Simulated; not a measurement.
Single-point calculation of SiH4O

System: SiH4O.
Method: RKS r2SCAN-D4/def2-TZVPP.

The geometry comes from this level: PBE0-D4/def2-TZVP.

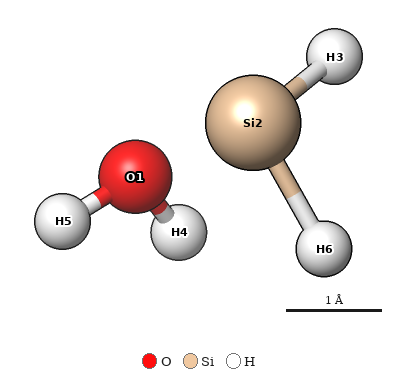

The structure as given in the input (ball-and-stick view, seen at a tilt; atoms are numbered from 1 in the order of the input).

**Key numbers**

| quantity | value |
| --- | --- |
| outcome | converged |
| total energy | −9987.5355 eV |
| mean-field energy | −9987.5197 eV |
| dispersion energy | −0.0158 eV |
| SCF solution under orbital rotations | stable |
| hardware | 2 threads of Intel Xeon @ 2.50GHz, 11 GiB of memory available, shared host |
| wall time | 2.3 s (CPU time 4.1 s) |
| peak memory | 0.15 GiB |

**The input**
```yaml
crystal:
  periodic: [false, false, false]
  atoms:
    - {symbol: O, position_ang: [-0.159658, 0.166792, -0.857762]}
    - {symbol: Si, position_ang: [0.822902, -0.812150, 0.663296]}
    - {symbol: H, position_ang: [-0.391171, -1.726121, 0.754553]}
    - {symbol: H, position_ang: [-0.965260, 0.585437, -0.535488]}
    - {symbol: H, position_ang: [0.401584, 0.854219, -1.231348]}
    - {symbol: H, position_ang: [0.217686, 0.201410, 1.639418]}
basis:
  gaussian: {orbitals: def2-TZVPP}
hamiltonian: {xc: r2scan, dispersion: d4}
```

Launch command:
```bash
dft run in.yaml --threads 2 --pin off --events-out ev --progress --plain --max-ram 4352MiB
```

**Output**
```
Functional definition: r2SCAN
  name "r2SCAN"
  cite "Furness, Kaplan, Ning, Perdew & Sun, J. Phys. Chem. Lett. 11, 8208 (2020) doi:10.1021/acs.jpclett.0c02405"
  cite "Furness, Kaplan, Ning, Perdew & Sun, J. Phys. Chem. Lett. 11, 9248 (2020) doi:10.1021/acs.jpclett.0c03077"
  parent r2scan
  parameter k0 = 0.174
  parameter k1 = 0.065
  parameter a1 = 4.9479
  exchange = r2scan_x(k0 = k0, k1 = k1, a1 = a1)
  correlation = r2scan_c
675 factors; their error is unknown
mean field evaluation 1: about -9983.7022 eV, gradient 4.8e1 eV
mean field evaluation 2: about -9976.7824 eV, gradient 7.9e1 eV
mean field evaluation 4: about -9987.5193 eV, gradient 2.6e0 eV
mean field evaluation 8: about -9987.5390 eV, gradient 2.3e-2 eV
mean field evaluation 16: about -9987.5197 eV, gradient 2.3e-5 eV
mean field -9987.51970924 eV, -367.0345795306 hartree, gradient 2.3e-5 eV, S^2 0.000000; 0 other end points of the search recorded, 0 dependent functions left out
reference -9987.51971925 eV, -367.0345798983 hartree; 13, 13 occupied and 116, 116 virtual orbitals, 675 factors
Total energy: -9987.53550290 eV, -367.0351599370 hartree
```
